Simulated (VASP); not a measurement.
# Mesh, vacuum, cutoff and functional for a few sheets of PtS2, part 3 of 5

Aim: find which settings matter for a slab model of a few sheets of PtS2, and what they cost.

VASP 6.6.1, plane waves and PAW; the level of theory is named at each step.

So far. Step 5 (Another mesh, mesh points along a 12, k-mesh 12×12×1): Against the base run its depth below the vacuum changes by -0.05 eV and the energy by +0.0 meV an atom. Step 8 (Another vacuum, vacuum width 8): Against the base run its depth below the vacuum changes by -0.03 eV and the energy by -0.0 meV an atom.

### 9. Another vacuum, vacuum width 24

Level of this step: PBE; plane waves and PAW (S, Pt) (VASP).

INCAR

```
SYSTEM = PtS2
PREC = Normal
ENCUT = 350
EDIFF = 1E-06
NELM = 120
ISMEAR = 0
SIGMA = 0.05
LREAL = .FALSE.
ALGO = Normal
GGA = PE
NBANDS = 28
LORBIT = 11
LWAVE = .FALSE.
LCHARG = .FALSE.
KPAR = 4
IDIPOL = 3
LDIPOL = .TRUE.
DIPOL = 0.5 0.5 0.5
LVHAR = .TRUE.
LVACPOTAV = .TRUE.
```

POSCAR

```
PtS2
1.0
    3.5432000000      0.0000000000      0.0000000000
   -1.7716000000      3.0685012110      0.0000000000
    0.0000000000      0.0000000000     31.3264152019
S Pt
4 2
Direct
    0.3333333330      0.6666666670      0.6169366995
    0.6666666670      0.3333333330      0.5439115803
    0.3333333330      0.6666666670      0.4560884197
    0.6666666670      0.3333333330      0.3830633005
    0.0000000000      0.0000000000      0.5804241403
    0.0000000000      0.0000000000      0.4195758597
```

KPOINTS

```
Automatic mesh
0
Gamma
9 9 1
0 0 0
```

The projector-augmented-wave data sets are S and Pt (PBE family, release 64).

The run is started by

```bash
> mpirun -np 4 vasp_std
```

What it wrote:

```text
[... set-up lines as in an earlier step ...]
 entering main loop
       N       E                     dE             d eps       ncg     rms          rms(c)
DAV:   1     0.320168354138E+03    0.32017E+03   -0.13573E+04   672   0.898E+02
DAV:   2     0.400150158261E+00   -0.31977E+03   -0.31127E+03  1012   0.217E+02
DAV:   3    -0.325915655452E+02   -0.32992E+02   -0.32644E+02   828   0.793E+01
DAV:   4    -0.333888395283E+02   -0.79727E+00   -0.79148E+00   932   0.137E+01
[...]
DAV:  20    -0.305582150176E+02    0.68819E-05   -0.44622E-06   760   0.864E-03    0.692E-02
DAV:  21    -0.305582077467E+02    0.72709E-05   -0.18631E-05   712   0.174E-02    0.150E-02
DAV:  22    -0.305582074720E+02    0.27469E-06   -0.14335E-06   464   0.551E-03
 [... a notice as in an earlier step ...]

   1 F= -.30558207E+02 E0= -.30558207E+02  d E =-.653557E-13
```

It took 23 s on 4 MPI ranks of Intel Xeon Platinum 8259CL at 2.50GHz (Skylake/Cascade Lake), shared host; peak memory 0.85 GiB; 87 s of CPU time.

OUTCAR, selected parts (step 9):

```text
  Total        7.3159941      7.3159941      6.3491445      0.0000000      0.0000000      0.0000000
  in kB       34.4152763     34.4152763     29.8671048      0.0000000      0.0000000      0.0000000
  external PRESSURE =      32.8992191 kB  Pullay stress =       0.0000000 kB

 POSITION                                       TOTAL-FORCE (eV/Angst)
 -----------------------------------------------------------------------------------
     -0.00000      2.04567     19.32642         0.000000     -0.000000      1.404777
      1.77160      1.02283     17.03880        -0.000000      0.000000     -1.152175
     -0.00000      2.04567     14.28762         0.000000     -0.000000      1.152175
      1.77160      1.02283     12.00000         0.000000      0.000000     -1.404777
      0.00000      0.00000     18.18261        -0.000000     -0.000000     -0.114092
      0.00000      0.00000     13.14381        -0.000000     -0.000000      0.114092
 -----------------------------------------------------------------------------------
    total drift:                               -0.000000      0.000000      0.000000

  FREE ENERGIE OF THE ION-ELECTRON SYSTEM (eV)
  ---------------------------------------------------
  free  energy   TOTEN  =       -30.5582074720 eV

  energy  without entropy=      -30.5582074720  energy(sigma->0) =      -30.55820747

[... 1 part as in an earlier step ...]

[... 2 further parts left out ...]
[key lines of the parts left out:]
E-fermi :  -1.5240
```

Against the base run its depth below the vacuum changes by +0.00 eV and the energy by +0.0 meV an atom.

### 10. Side by side

Times are for 4 MPI ranks of Intel Xeon Platinum 8259CL at 2.50GHz (Skylake/Cascade Lake), shared host. The runs compared:

```
no.  vacuum width  electronic cycles  pressure (GPa)  VBM (eV)  CBM (eV)  gap on the k-mesh (eV)   time  memory (GiB)
  1             5                 18           8.357     4.327     5.563                   1.237  7.6 s          0.57
  2             8                 23           6.715     2.360     3.578                   1.218   12 s          0.63
  3            24                 22           3.290    -1.770   -0.5527                   1.217   23 s          0.85
```

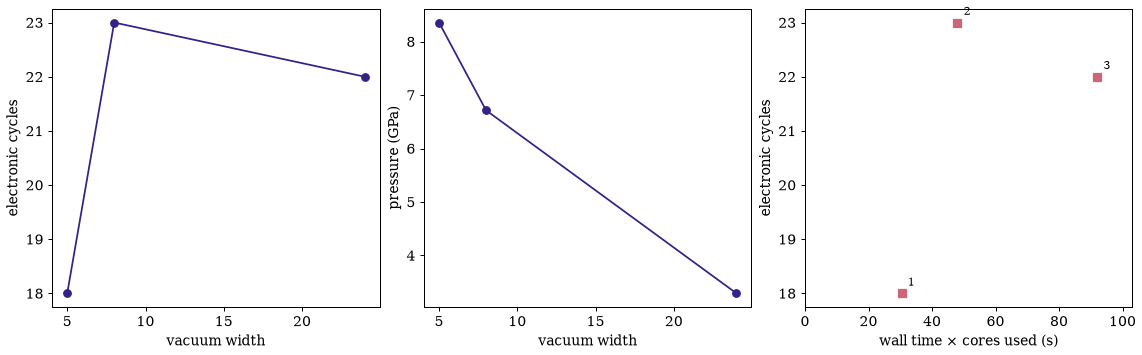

The series as plots; the last panel sets the first result against cost, with the runs numbered as in the table.

### 11. A lower cutoff, ENCUT 210

A lower cutoff is cheaper, and the test is whether a potential difference survives it better than the total energy.

Edit INCAR of step 9 so:

```diff
@@ -2,3 +2,3 @@
 PREC = Normal
-ENCUT = 350
+ENCUT = 210
 EDIFF = 1E-06
```

POSCAR

```
PtS2
1.0
    3.5432000000      0.0000000000      0.0000000000
   -1.7716000000      3.0685012110      0.0000000000
    0.0000000000      0.0000000000     22.3264152000
S Pt
4 2
Direct
    0.3333333330      0.6666666670      0.6640750460
    0.6666666670      0.3333333330      0.5616127750
    0.3333333330      0.6666666670      0.4383872250
    0.6666666670      0.3333333330      0.3359249540
    0.0000000000      0.0000000000      0.6128439110
    0.0000000000      0.0000000000      0.3871560890
```

KPOINTS is that of step 9.

The run is started by

```bash
> mpirun -np 4 vasp_std
```

What it wrote:

```text
[... set-up lines as in an earlier step ...]
 entering main loop
       N       E                     dE             d eps       ncg     rms          rms(c)
DAV:   1     0.216849981638E+03    0.21685E+03   -0.11575E+04   728   0.629E+02
DAV:   2    -0.149333424254E+02   -0.23178E+03   -0.22607E+03   936   0.190E+02
DAV:   3    -0.327658083924E+02   -0.17832E+02   -0.17535E+02   788   0.605E+01
DAV:   4    -0.332475816448E+02   -0.48177E+00   -0.48086E+00   900   0.105E+01
[...]
DAV:  22    -0.304071889888E+02    0.80209E-05   -0.16369E-05   860   0.169E-02    0.462E-02
DAV:  23    -0.304071874897E+02    0.14991E-05   -0.19611E-06   468   0.634E-03    0.237E-02
DAV:  24    -0.304071869826E+02    0.50710E-06   -0.14943E-06   500   0.561E-03
 [... a notice as in an earlier step ...]

   1 F= -.30407187E+02 E0= -.30407187E+02  d E =-.287415E-15
 [... a notice as in an earlier step ...]
```

The job ended after 9 s (4 MPI ranks; peak memory 0.57 GiB; 34 s of CPU time).

OUTCAR, selected parts (step 11):

```text
  Total        1.7343772      1.7343772      0.7483592     -0.0000000      0.0000000      0.0000000
  in kB       11.4475665     11.4475665      4.9394631     -0.0000000      0.0000000      0.0000000
  external PRESSURE =       9.2781987 kB  Pullay stress =       0.0000000 kB

 POSITION                                       TOTAL-FORCE (eV/Angst)
 -----------------------------------------------------------------------------------
     -0.00000      2.04567     14.82642        -0.000000      0.000000      1.335885
      1.77160      1.02283     12.53880         0.000000     -0.000000     -1.076237
     -0.00000      2.04567      9.78762        -0.000000     -0.000000      1.076237
      1.77160      1.02283      7.50000         0.000000     -0.000000     -1.335885
      0.00000      0.00000     13.68261         0.000000     -0.000000     -0.151008
      0.00000      0.00000      8.64381        -0.000000      0.000000      0.151008
 -----------------------------------------------------------------------------------
    total drift:                               -0.000000      0.000000     -0.000000

  FREE ENERGIE OF THE ION-ELECTRON SYSTEM (eV)
  ---------------------------------------------------
  free  energy   TOTEN  =       -30.4071869826 eV

  energy  without entropy=      -30.4071869826  energy(sigma->0) =      -30.40718698

[... 1 part as in an earlier step ...]

[... 2 further parts left out ...]
[key lines of the parts left out:]
E-fermi :   0.1023
```

Numbers from this step:

| Item | Value |
| --- | --- |
| electronic cycles | 24 |
| free energy (TOTEN) | -30.41 eV |
| Fermi energy | 0.1023 eV |
| ionisation potentials of the upper and lower face | 5.727, 5.731 eV |
| electron affinities of the upper and lower face | 4.519, 4.522 eV |
| highest filled level below the vacuum | 5.727 eV |
| gap on the k-mesh | 1.208 eV |
| least direct gap on the k-mesh | 1.458 eV |

Against the base run its depth below the vacuum changes by +0.00 eV and the energy by +25.2 meV an atom. The program printed no vacuum level, so the number is read from the planar average a third of the way across the gap.

### 12. A lower cutoff, ENCUT 280

Edit INCAR of step 11 so:

```diff
@@ -2,3 +2,3 @@
 PREC = Normal
-ENCUT = 210
+ENCUT = 280
 EDIFF = 1E-06
```

POSCAR is that of step 11.

KPOINTS is that of step 11.

The run is started by

```bash
> mpirun -np 4 vasp_std
```

What it wrote:

```text
[... set-up lines as in an earlier step ...]
 entering main loop
       N       E                     dE             d eps       ncg     rms          rms(c)
DAV:   1     0.258369173601E+03    0.25837E+03   -0.13226E+04   672   0.790E+02
DAV:   2    -0.973382839734E+01   -0.26810E+03   -0.26161E+03   944   0.211E+02
DAV:   3    -0.327132333291E+02   -0.22979E+02   -0.22508E+02   804   0.691E+01
DAV:   4    -0.333575094575E+02   -0.64428E+00   -0.64227E+00   876   0.125E+01
[...]
DAV:  21    -0.305510594833E+02    0.84220E-05   -0.13532E-05   820   0.151E-02    0.327E-02
DAV:  22    -0.305510576827E+02    0.18006E-05   -0.40460E-06   700   0.853E-03    0.679E-03
DAV:  23    -0.305510574542E+02    0.22850E-06   -0.31439E-07   396   0.275E-03
 [... a notice as in an earlier step ...]

   1 F= -.30551057E+02 E0= -.30551057E+02  d E =-.300849E-13
```

The job ended after 12 s (4 MPI ranks; peak memory 0.67 GiB).

From OUTCAR (step 12):

```text
  Total        7.0233361      7.0233361      6.0532627      0.0000000      0.0000000     -0.0000000
  in kB       46.3567595     46.3567595     39.9538968      0.0000000      0.0000000     -0.0000000
  external PRESSURE =      44.2224719 kB  Pullay stress =       0.0000000 kB

 POSITION                                       TOTAL-FORCE (eV/Angst)
 -----------------------------------------------------------------------------------
     -0.00000      2.04567     14.82642        -0.000000     -0.000000      1.413589
      1.77160      1.02283     12.53880        -0.000000     -0.000000     -1.165229
     -0.00000      2.04567      9.78762         0.000000      0.000000      1.165229
      1.77160      1.02283      7.50000         0.000000      0.000000     -1.413589
      0.00000      0.00000     13.68261        -0.000000      0.000000     -0.112228
      0.00000      0.00000      8.64381         0.000000     -0.000000      0.112228
 -----------------------------------------------------------------------------------
    total drift:                                0.000000      0.000000      0.000000

  FREE ENERGIE OF THE ION-ELECTRON SYSTEM (eV)
  ---------------------------------------------------
  free  energy   TOTEN  =       -30.5510574542 eV

  energy  without entropy=      -30.5510574542  energy(sigma->0) =      -30.55105745

[... 1 part as in an earlier step ...]

[... 2 further parts left out ...]
[key lines of the parts left out:]
E-fermi :   0.0746
```

This step gave:

| Item | Value |
| --- | --- |
| electronic cycles | 23 |
| free energy (TOTEN) | -30.55 eV |
| Fermi energy | 0.0746 eV |
| vacuum levels | 5.542, 5.542 eV |
| ionisation potentials of the upper and lower face | 5.717, 5.717 eV |
| electron affinities of the upper and lower face | 4.497, 4.497 eV |
| highest filled level below the vacuum | 5.717 eV |
| gap on the k-mesh | 1.220 eV |
| least direct gap on the k-mesh | 1.464 eV |

Against the base run its depth below the vacuum changes by -0.01 eV and the energy by +1.2 meV an atom.

### 13. Another smearing width, SIGMA 0.02

The width trades sharpness at the Fermi level against the mesh needed.

Edit INCAR of step 12 so:

```diff
@@ -2,3 +2,3 @@
 PREC = Normal
-ENCUT = 280
+ENCUT = 350
 EDIFF = 1E-06
@@ -6,3 +6,3 @@
 ISMEAR = 0
-SIGMA = 0.05
+SIGMA = 0.02
 LREAL = .FALSE.
```

POSCAR is that of step 12.

KPOINTS is that of step 12.

The run is started by

```bash
> mpirun -np 4 vasp_std
```

What it wrote:

```text
[... set-up lines as in an earlier step ...]
 entering main loop
       N       E                     dE             d eps       ncg     rms          rms(c)
DAV:   1     0.285574901584E+03    0.28557E+03   -0.14918E+04   672   0.945E+02
DAV:   2    -0.672718183676E+01   -0.29230E+03   -0.28327E+03   928   0.224E+02
DAV:   3    -0.325523893886E+02   -0.25825E+02   -0.25009E+02   792   0.733E+01
[... 2 cycles as in an earlier step ...]
DAV:   6    -0.309574168434E+02    0.24472E+01   -0.15564E+01   740   0.311E+01    0.183E+01
[... 2 cycles as in an earlier step ...]
DAV:   9    -0.305572331416E+02    0.17238E-01   -0.89160E-02   772   0.230E+00    0.495E-01
DAV:  10    -0.305579882906E+02   -0.75515E-03   -0.77846E-03   824   0.493E-01    0.639E-01
[... 1 cycle as in an earlier step ...]
DAV:  12    -0.305599317807E+02   -0.83326E-03   -0.11362E-03   760   0.280E-01    0.878E-01
[... 1 cycle as in an earlier step ...]
DAV:  14    -0.305592519359E+02    0.15981E-03   -0.32518E-05   844   0.238E-02    0.717E-01
DAV:  15    -0.305590568302E+02    0.19511E-03   -0.50838E-05   796   0.313E-02    0.632E-01
DAV:  16    -0.305589481972E+02    0.10863E-03   -0.20872E-05   840   0.195E-02    0.577E-01
DAV:  17    -0.305587265377E+02    0.22166E-03   -0.10832E-04   736   0.422E-02    0.442E-01
DAV:  18    -0.305584811608E+02    0.24538E-03   -0.33154E-04   736   0.734E-02    0.209E-01
[... 2 cycles as in an earlier step ...]
DAV:  21    -0.305584140889E+02    0.65561E-05   -0.96369E-06   780   0.127E-02    0.290E-02
DAV:  22    -0.305584122936E+02    0.17952E-05   -0.35066E-06   664   0.787E-03    0.495E-03
DAV:  23    -0.305584121873E+02    0.10630E-06   -0.28857E-07   404   0.275E-03
 [... a notice as in an earlier step ...]

   1 F= -.30558412E+02 E0= -.30558412E+02  d E =-.476082E-13
```

Elapsed: 15 s, on 4 MPI ranks; peak memory 0.74 GiB.

OUTCAR, selected parts (step 13):

```text
  Total        7.3165437      7.3165437      6.3572045      0.0000000     -0.0000000      0.0000000
  in kB       48.2920443     48.2920443     41.9600312      0.0000000     -0.0000000      0.0000000
  external PRESSURE =      46.1813733 kB  Pullay stress =       0.0000000 kB

 POSITION                                       TOTAL-FORCE (eV/Angst)
 -----------------------------------------------------------------------------------
     -0.00000      2.04567     14.82642        -0.000000      0.000000      1.404454
      1.77160      1.02283     12.53880         0.000000     -0.000000     -1.151583
     -0.00000      2.04567      9.78762        -0.000000      0.000000      1.151583
      1.77160      1.02283      7.50000         0.000000     -0.000000     -1.404454
      0.00000      0.00000     13.68261         0.000000     -0.000000     -0.114676
      0.00000      0.00000      8.64381         0.000000     -0.000000      0.114676
 -----------------------------------------------------------------------------------
    total drift:                                0.000000      0.000000      0.000000

  FREE ENERGIE OF THE ION-ELECTRON SYSTEM (eV)
  ---------------------------------------------------
  free  energy   TOTEN  =       -30.5584121873 eV

  energy  without entropy=      -30.5584121873  energy(sigma->0) =      -30.55841219

[... 2 parts as in an earlier step ...]

[... 1 further part left out ...]
[key lines of the parts left out:]
E-fermi :  -0.0786
```

Numbers from this step:

* free energy (TOTEN): -30.56 eV
* Fermi energy: -0.0786 eV
* vacuum levels: 5.549, 5.549 eV
* ionisation potentials of the upper and lower face: 5.725, 5.725 eV
* electron affinities of the upper and lower face: 4.508, 4.508 eV
* highest filled level below the vacuum: 5.725 eV
* gap on the k-mesh: 1.217 eV
* least direct gap on the k-mesh: 1.463 eV

Against the base run its depth below the vacuum changes by +0.00 eV and the energy by +0.0 meV an atom.

### 14. Another smearing width, SIGMA 0.4

Edit INCAR of step 13 so:

```diff
@@ -6,3 +6,3 @@
 ISMEAR = 0
-SIGMA = 0.02
+SIGMA = 0.4
 LREAL = .FALSE.
```

POSCAR is that of step 13.

KPOINTS is that of step 13.

The run is started by

```bash
> mpirun -np 4 vasp_std
```

What it wrote:

```text
[... set-up lines as in an earlier step ...]
 entering main loop
       N       E                     dE             d eps       ncg     rms          rms(c)
DAV:   1     0.285491300191E+03    0.28549E+03   -0.14918E+04   672   0.945E+02
DAV:   2    -0.676536694463E+01   -0.29226E+03   -0.28273E+03   928   0.224E+02
DAV:   3    -0.325526779018E+02   -0.25787E+02   -0.25023E+02   792   0.734E+01
DAV:   4    -0.333864104193E+02   -0.83373E+00   -0.83051E+00   908   0.140E+01
[...]
DAV:  26    -0.305593886986E+02   -0.63180E-05   -0.60606E-06   760   0.959E-03    0.545E-03
DAV:  27    -0.305593925727E+02   -0.38741E-05   -0.81811E-07   576   0.274E-03    0.224E-03
DAV:  28    -0.305593933232E+02   -0.75053E-06   -0.24353E-07   500   0.192E-03
 [... a notice as in an earlier step ...]

   1 F= -.30559393E+02 E0= -.30555448E+02  d E =-.789041E-02
```

It took 18 s on 4 MPI ranks; peak memory 0.73 GiB; 69 s of CPU time.

From OUTCAR (step 14):

```text
  Total        7.3275488      7.3275488      6.3532568     -0.0000000      0.0000000     -0.0000000
  in kB       48.3646821     48.3646821     41.9339745     -0.0000000      0.0000000     -0.0000000
  external PRESSURE =      46.2211129 kB  Pullay stress =       0.0000000 kB

 POSITION                                       TOTAL-FORCE (eV/Angst)
 -----------------------------------------------------------------------------------
     -0.00000      2.04567     14.82642        -0.000000      0.000000      1.407886
      1.77160      1.02283     12.53880         0.000000      0.000000     -1.152545
     -0.00000      2.04567      9.78762        -0.000000     -0.000000      1.152545
      1.77160      1.02283      7.50000         0.000000      0.000000     -1.407886
      0.00000      0.00000     13.68261         0.000000     -0.000000     -0.119892
      0.00000      0.00000      8.64381        -0.000000      0.000000      0.119892
 -----------------------------------------------------------------------------------
    total drift:                                0.000000      0.000000      0.000000

  FREE ENERGIE OF THE ION-ELECTRON SYSTEM (eV)
  ---------------------------------------------------
  free  energy   TOTEN  =       -30.5593933232 eV

  energy  without entropy=      -30.5515029092  energy(sigma->0) =      -30.55544812

[... 2 parts as in an earlier step ...]

[... 1 further part left out ...]
[key lines of the parts left out:]
E-fermi :   0.4118
```

This step gave:

```
electronic cycles                                 : 28
energy at zero smearing                           : -30.56 eV
Fermi energy                                      : 0.4118 eV
ionisation potentials of the upper and lower face : 5.726, 5.726 eV
highest filled level below the vacuum             : 5.726 eV
gap on the k-mesh                                 : 1.218 eV
```

Against the base run its depth below the vacuum changes by +0.00 eV and the energy by +0.5 meV an atom.

[end of part 3 of 5]

[Lines on the potential files, build, host, timing and source positions are cut from VASP's logs without a mark.]

[Logs are printed without paths, hosts, clocks, repeated set-up lines and the standing remarks that a program may print on its own settings, such as how far it seeks lower states.]

[Hosts, paths, dates, database ids (printed as entryN), source tags and the programs' standing remarks are cut or masked in the printed files.]

[Runs that stopped without an error message from VASP are left out.]

[In band tables of VASP the shares of atoms and orbitals are scaled to a sum of 1 inside the atoms' spheres.]
